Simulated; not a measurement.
**Run report: GeSb₄Te₄, single-point calculation**

The run: single-point calculation of GeSb₄Te₄ (P-3m1, 9 atoms in the cell). Method and program: DFT, PBE, dispersion d3bj, plane waves, PAW, no spin polarisation.

The structure derives from a Materials Project entry. Figures and captions count atoms from 1; the log counts them from 0 in places.

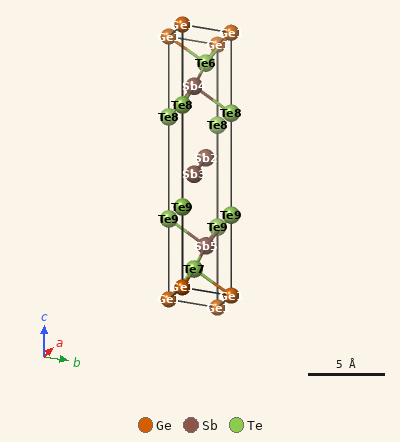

*The structure as given in the input (ball-and-stick view of the cell of the calculation, seen at an oblique angle; atoms are numbered from 1 in the order of the input). An atom can appear more than once, as a periodic image.*

The input:
```yaml
crystal:
  lattice:
    - [4.3299847482, 0.0, 0.0]
    - [-2.1649923741, 3.74987679, 0.0]
    - [0.0, 0.0, 17.6486084858]
  atoms:
    - { symbol: Ge, position: [0.0, 0.0, 0.0] }
    - { symbol: Sb, position: [0.3333333333, 0.6666666667, 0.5440991996] }
    - { symbol: Sb, position: [0.6666666667, 0.3333333333, 0.4559008004] }
    - { symbol: Sb, position: [0.6666666667, 0.3333333333, 0.7907683467] }
    - { symbol: Sb, position: [0.3333333333, 0.6666666667, 0.2092316533] }
    - { symbol: Te, position: [0.3333333333, 0.6666666667, 0.9045184753] }
    - { symbol: Te, position: [0.6666666667, 0.3333333333, 0.0954815247] }
    - { symbol: Te, position: [0.0, 0.0, 0.6939667079] }
    - { symbol: Te, position: [0.0, 0.0, 0.3060332921] }
basis:
  ecutwfc: 420
kpoints:
  mp_grid: { grid: [12, 12, 2] }
hamiltonian:
  xc: pbe
  dispersion: d3bj
scf:
  occupations: { method: gaussian, width: 0.01 }
output:
  forces: true
  eigenvalues: true
  stress: true
```

Launched with:
```bash
dft run input.yaml --threads 4 --pin off --max-ram 12288MiB --backend cpu --events-out ev --progress --plain --runs-dir out
```

Output:
```
Engine: dft, x86_64-unknown-linux-gnu
Pseudopotentials: kind: paw
Pseudopotential: Ge, paw, valence charge 14, recommended cutoff 420 eV (normal), Ge.paw
Pseudopotential: Sb, paw, valence charge 15, recommended cutoff 420 eV (normal), Sb.paw
Pseudopotential: Te, paw, valence charge 16, recommended cutoff 420 eV (normal), Te.paw
Functional definition: PBE
  parameter kappa = 0.804
  parameter beta = 0.06672455060314922
  exchange = pbe_x(kappa = kappa, mu = beta*pi^2/3)
  correlation = pbe_c(beta = beta)
Crystal: 9 atoms, lattice volume = 286.559 Å³
Basis set: ecut = 420 eV, 5633 PW (Γ), exchange–correlation on 60×60×240 points (8 copies of the dense FFT grid, shifted against one another)
Bands: 83, of which v1, the nominal top of the filled ones, is band 69 counted from 1 (68 counted from 0)
Symmetry: 12 space group operations
Space group: P-3m1 (ITA 164), of the structure as read, at distance tolerance 6.6e-5 Å
k-points: 38 of 288
Non-local potential: Ge, projectors of the file, l = 0: 2, l = 1: 2, l = 2: 3, l = 3: 1
Non-local potential: Sb, projectors of the file, l = 0: 2, l = 1: 2, l = 2: 2, l = 3: 2
Non-local potential: Te, projectors of the file, l = 0: 2, l = 1: 2, l = 2: 2, l = 3: 2
PAW form: soft (Blöchl's): semilocal exchange-correlation on the pseudo side does not see the compensation charge
PAW one-centre angular grid: Ge, 590 points (default); XC on 64 Gauss nodes
PAW one-centre angular grid: Sb, 590 points (default); XC on 64 Gauss nodes
PAW one-centre angular grid: Te, 590 points (default); XC on 64 Gauss nodes
Initial density: superposition of atomic densities (neutral atoms: chi_scale 0, normalization atom), corrected by the library's trained network
Initial wavefunctions: pseudopotential atomic-orbital guess
Functional: x = pbe(κ = 0.804, μ = 0.2195149727645171), c = pbe(β = 0.06672455060314922)
SCF iter   1: F=—  HF=-58157.335243 eV  |F-HF|=—  |Δ(HF+E_count)|=         —  Δρ=1.36e-3  dr2=3.15e-2  ethr=1.77e-3  ⟨swp⟩=6.5  Hψ=12096  notcnv=0  defer=12
preconditioner: auto → Resta (q_TF=auto, 2.415 Å⁻¹)  ε∞=4.6  [insulator: Δε(μ)=0.097 eV  Ē_g=8.039 eV  σ=0.010 eV  W_gap=1.00  n_scr=66 (ndim 8)  ℏωp=15.2 eV  f_vac=0.013  D(μ)=0.00/eV (n_scr^D=0)  ε∞_Penn≈4.6]
SCF iter   2: F=—  HF=-58157.329755 eV  |F-HF|=—  |Δ(HF+E_count)|=   5.49e-3  Δρ=9.12e-4  dr2=3.41e-2  ethr=2.28e-5  ⟨swp⟩=3.4  Hψ=5724  notcnv=0  defer=281
SCF iter   3: F=—  HF=-58157.328425 eV  |F-HF|=—  |Δ(HF+E_count)|=   1.33e-3  Δρ=5.41e-4  dr2=3.58e-3  ethr=2.28e-5  ⟨swp⟩=2.2  Hψ=3278  notcnv=0  defer=281
SCF iter   4: F=—  HF=-58157.328603 eV  |F-HF|=—  |Δ(HF+E_count)|=   1.78e-4  Δρ=2.40e-4  dr2=1.67e-4  ethr=2.60e-6  ⟨swp⟩=2.0  Hψ=3123  notcnv=0  defer=167
automatic band count: iteration 4 solves 80 bands in place of 83: the levels show a gap, and the empty bands left out lie too high to hold charge; the band table lists the bands solved (type scf.n_extra_bands for more)
SCF iter   5: F=—  HF=-58157.328716 eV  |F-HF|=—  |Δ(HF+E_count)|=   1.13e-4  Δρ=7.44e-5  dr2=2.06e-5  ethr=1.21e-7  ⟨swp⟩=2.0  Hψ=3861  notcnv=0  defer=167
SCF iter   6: F=—  HF=-58157.328804 eV  |F-HF|=—  |Δ(HF+E_count)|=   8.80e-5  Δρ=2.19e-5  dr2=2.16e-6  ethr=1.49e-8  ⟨swp⟩=2.0  Hψ=4792  notcnv=0  defer=167
SCF iter   7: F=—  HF=-58157.328804 eV  |F-HF|=—  |Δ(HF+E_count)|=   1.15e-7  Δρ=8.81e-6  dr2=2.93e-7  ethr=1.57e-9  ⟨swp⟩=2.0  Hψ=3982  notcnv=0  defer=167
SCF iter   8: F=-58157.328804 eV  HF=-58157.328804 eV  |F-HF|=2.09e-8  |Δ(HF+E_count)|=   3.14e-7  Δρ=2.66e-6  dr2=3.02e-8  ethr=7.25e-11  ⟨swp⟩=10.8  Hψ=13036  notcnv=0
WARN: dispersion: an atom stands within reach of a switch of its C6 between two reference coordination numbers of its element: through that C6 alone, e_disp changes by 0.025 eV or more while the distances to its neighbours run over a stretch of 0.05 Å that contains this geometry (sites counted from 0 in the run's list of atoms or, in a supercell that it derives, in that cell's: here a list of 9) — site 0 (Ge): coordination number 3.720 (about 3.32 to 4.12 with every neighbour 0.05 Å farther or nearer), switch near 3.408 between the references 3.897 (weight 0.92) and 2.919 (weight 0.08), e_disp changing by some 0.05 eV. This is how the published method behaves, and the energy and the forces stay consistent. Where you compare this geometry's total energy with another's, compare their components.e_disp too, and, where the geometries are yours to choose, keep both on one side of the switch, which a site's coordination number tells: a relaxation that ends in reach of it can search the other side under relax.adjacent_minimum: search, except where no move that the cell, the constraints and the symmetry allow carries the atom there
SCF 1 converged in 8 iterations: F = -58157.328804 eV  dr2 = 3.02e-8
  greatest PAW one-centre occupation: 0.998 electrons in one spin orbital (limit 2), on the Ge atom at site 0 (counted from 0), in its partial waves of l = 2
```

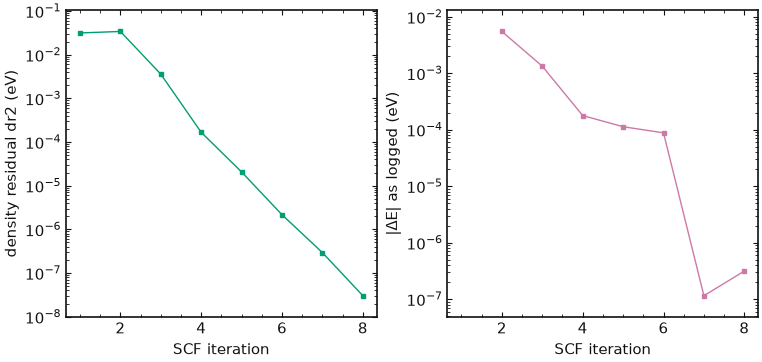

*Convergence of the self-consistent field: density residual dr2 and size of the energy change against the SCF iteration.*

The residual falls almost steadily, with no more than small rises.

```
SCF converged after 8 iterations
Free energy (F): -58157.328804 eV
Harris-Foulkes:  -58157.328804 eV  (|F-HF|=2.09e-8)
Internal energy: -58157.328804 eV  (E = F + TS)
E sigma→0 (E₀):  -58157.328804 eV
Fermi energy:    9.138597 eV
--- Per-component energies (eV) ---
  E_band       = -1926.970526
  E_kinetic    = 1652.991330
  E_local      = -14578.246061  (includes V_loc(G=0)·N_el)
  E_nonlocal   = 618.202241
  E_hartree    = 7517.961182
  E_xc         = -1124.009946
  E_vxc        = -862.268442  (∫ρ·V_xc dr)
  E_paw        = -38961.239226  (= ΣΔE_a)
  E_vpaw       = -3793.562393  (= ΣTr[D̂ρ^β])
  E_aug_tail   = -0.000524  (compensation charges beyond the density's cutoff)
  E_ewald      = -13279.185006
  E_disp       = -3.802794  (pairwise vdW)
  E_smearing   = -0.000000  (= −TS)
  E_closure    = -0.000000  (closes the sum)
  Σ components = -58157.328804   (vs F -58157.328804, Δ=0.00e0)
--- Forces (eV/Å), atoms counted from 1 ---
  atom   1  Ge    -0.00000000    -0.00000000     0.00000000
  atom   2  Sb    -0.00000000     0.00000000     0.01033370
  atom   3  Sb     0.00000000    -0.00000000    -0.01033370
  atom   4  Sb    -0.00000000     0.00000000     0.00688489
  atom   5  Sb     0.00000000    -0.00000000    -0.00688489
  atom   6  Te    -0.00000000    -0.00000000    -0.09547971
  atom   7  Te     0.00000000     0.00000000     0.09547971
  atom   8  Te    -0.00000000    -0.00000000     0.00415344
  atom   9  Te     0.00000000     0.00000000    -0.00415344
  max |Σ_I F_I| component: 1.39e-17 eV/Å
--- Stress (GPa, compression-positive) ---
       -2.010926       0.000000       0.000000
        0.000000      -2.010926      -0.000000
        0.000000       0.000000      -2.039182
  P = ⅓ Tr σ = -2.0203 GPa (-20.203 kbar)
--- Band table (eV; the first three rows and the last of 38) ---
  k-point 0: bands = ["-28.1519", "-28.1519", "-28.1519", "-28.1519", "-28.1493", "-28.1493", "-28.1493", "-28.1493", "-28.1487", "-28.1487", "-27.9275", "-27.9273", "-27.9247", "-27.9247", "-27.9239", "-27.9239", "-27.9114", "-27.9114", "-27.9113", "-27.9113", "-20.7315", "-20.7315", "-20.7315", "-20.7315", "-20.7300", "-20.7300", "-20.7274", "-20.7274", "-20.7274", "-20.7274", "-20.1239", "-20.1239", "-20.0603", "-20.0603", "-20.0389", "-19.9750", "-19.9750", "-19.9691", "-19.9168", "-19.9168", "-16.0061", "-16.0061", "-16.0030", "-16.0013", "-16.0013", "-4.0774", "-3.8493", "-3.2414", "-2.4594", "-2.3538", "0.2144", "0.7204", "2.4685", "2.6854", "6.5424", "6.7884", "6.8881", "6.8881", "6.8937", "6.8937", "7.3127", "7.3127", "7.5279", "7.5279", "7.8157", "7.8951", "7.9657", "7.9657", "9.0992", "9.2409", "9.2409", "9.5052", "9.8974", "9.8974", "10.1829", "10.2763", "10.6858", "10.6858", "11.2020", "11.3749"]
  k-point 1: bands = ["-28.1519", "-28.1519", "-28.1519", "-28.1519", "-28.1493", "-28.1493", "-28.1493", "-28.1493", "-28.1487", "-28.1487", "-27.9275", "-27.9273", "-27.9247", "-27.9247", "-27.9239", "-27.9239", "-27.9114", "-27.9114", "-27.9113", "-27.9113", "-20.7315", "-20.7315", "-20.7315", "-20.7315", "-20.7300", "-20.7300", "-20.7274", "-20.7274", "-20.7274", "-20.7274", "-20.1239", "-20.1239", "-20.0603", "-20.0603", "-20.0389", "-19.9750", "-19.9750", "-19.9691", "-19.9168", "-19.9168", "-16.0061", "-16.0061", "-16.0030", "-16.0013", "-16.0013", "-4.0650", "-3.8792", "-3.1641", "-2.6836", "-2.1670", "0.0357", "1.0135", "2.0647", "2.9748", "6.3162", "6.8863", "6.8863", "6.8959", "6.8959", "7.1488", "7.3034", "7.3034", "7.5130", "7.5498", "7.5498", "7.9430", "7.9430", "8.0602", "9.0089", "9.3320", "9.3320", "9.6972", "9.7334", "9.7334", "9.9688", "10.3538", "10.8962", "10.8962", "11.2267", "11.2371"]
  k-point 2: bands = ["-28.1519", "-28.1519", "-28.1519", "-28.1519", "-28.1494", "-28.1493", "-28.1493", "-28.1493", "-28.1487", "-28.1487", "-27.9275", "-27.9272", "-27.9247", "-27.9247", "-27.9240", "-27.9239", "-27.9114", "-27.9113", "-27.9113", "-27.9112", "-20.7316", "-20.7316", "-20.7313", "-20.7313", "-20.7298", "-20.7298", "-20.7276", "-20.7276", "-20.7274", "-20.7274", "-20.1236", "-20.1210", "-20.0599", "-20.0586", "-20.0381", "-19.9763", "-19.9753", "-19.9699", "-19.9198", "-19.9170", "-16.0062", "-16.0060", "-16.0029", "-16.0013", "-16.0012", "-4.0173", "-3.7914", "-3.1896", "-2.4246", "-2.2928", "0.2250", "0.7057", "2.3942", "2.5554", "6.2047", "6.2729", "6.4752", "6.6403", "6.7036", "6.7500", "7.0655", "7.2468", "7.3218", "7.6121", "7.6565", "7.8626", "8.1155", "8.4392", "8.8289", "9.4372", "9.4667", "9.7009", "9.7834", "9.8530", "10.3812", "10.5810", "10.9885", "10.9950", "11.3412", "11.3855"]
  k-point 37: bands = ["-28.1513", "-28.1513", "-28.1512", "-28.1512", "-28.1494", "-28.1494", "-28.1493", "-28.1493", "-28.1480", "-28.1480", "-27.9267", "-27.9267", "-27.9254", "-27.9245", "-27.9245", "-27.9240", "-27.9106", "-27.9105", "-27.9105", "-27.9104", "-20.7305", "-20.7305", "-20.7292", "-20.7292", "-20.7290", "-20.7290", "-20.7290", "-20.7290", "-20.7277", "-20.7277", "-20.1194", "-20.0357", "-20.0347", "-20.0347", "-20.0271", "-20.0271", "-19.9953", "-19.9784", "-19.9784", "-19.9228", "-16.0071", "-16.0071", "-16.0017", "-16.0007", "-16.0007", "-2.1648", "-2.1604", "-2.0326", "-2.0326", "-0.7002", "-0.7002", "-0.0857", "-0.0857", "0.4842", "3.9835", "3.9835", "4.2123", "4.6339", "4.6339", "5.0115", "5.0468", "5.6416", "5.6416", "6.6455", "7.1158", "7.1158", "7.5614", "7.5614", "7.6870", "10.3436", "10.4939", "10.4939", "10.6234", "10.8234", "10.8234", "12.5870", "12.8671", "12.8671", "13.3172", "13.5500"]
```

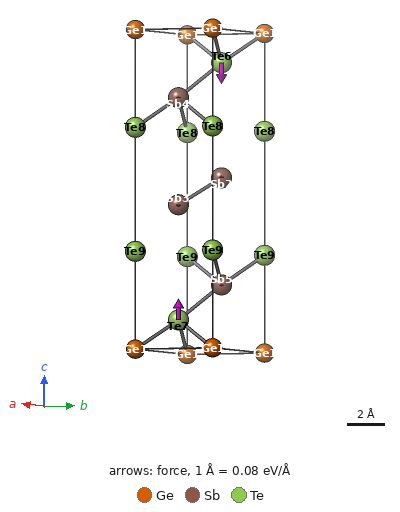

*Forces on the atoms as pink arrows (ball-and-stick view of the cell of the calculation, seen at an oblique angle; atoms are numbered from 1 in the order of the input); the smallest are left out.*

The largest act on Te6, Te7 (0.10 eV/Å). The geometry is not a stationary point of this energy.

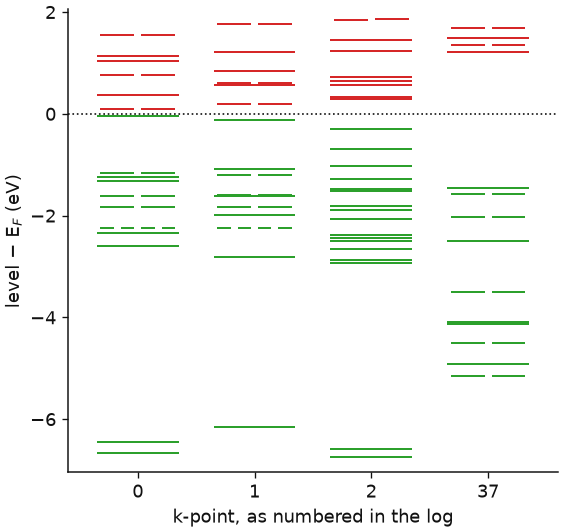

*Kohn–Sham levels near the Fermi level (dotted) at the few k-points that the log prints; levels within 0.02 eV of each other stand side by side.*

Among these points the highest filled and lowest empty levels are 0.14 eV apart; the gap on the full mesh, 0.08 eV, has an edge at a point that isn't printed.

Results in brief:

```csv
quantity,value
outcome,converged
space group (tolerance 0.01 Å),P-3m1 (164)
electrons treated,138
free energy,−58157.3288 eV
Fermi energy,9.139 eV
gap on the k-point mesh,0.08 eV
pressure,−2.02 GPa
largest force (length of the vector),0.095 eV/Å
hardware,"4 threads of Intel Xeon @ 2.50GHz (Skylake/Cascade Lake), 32 GiB of memory available, shared host"
wall time,17 s (CPU time 62 s)
peak memory,1.3 GiB
```

Notes:

Settings chosen away from the usual ones: hamiltonian.dispersion set to d3bj.
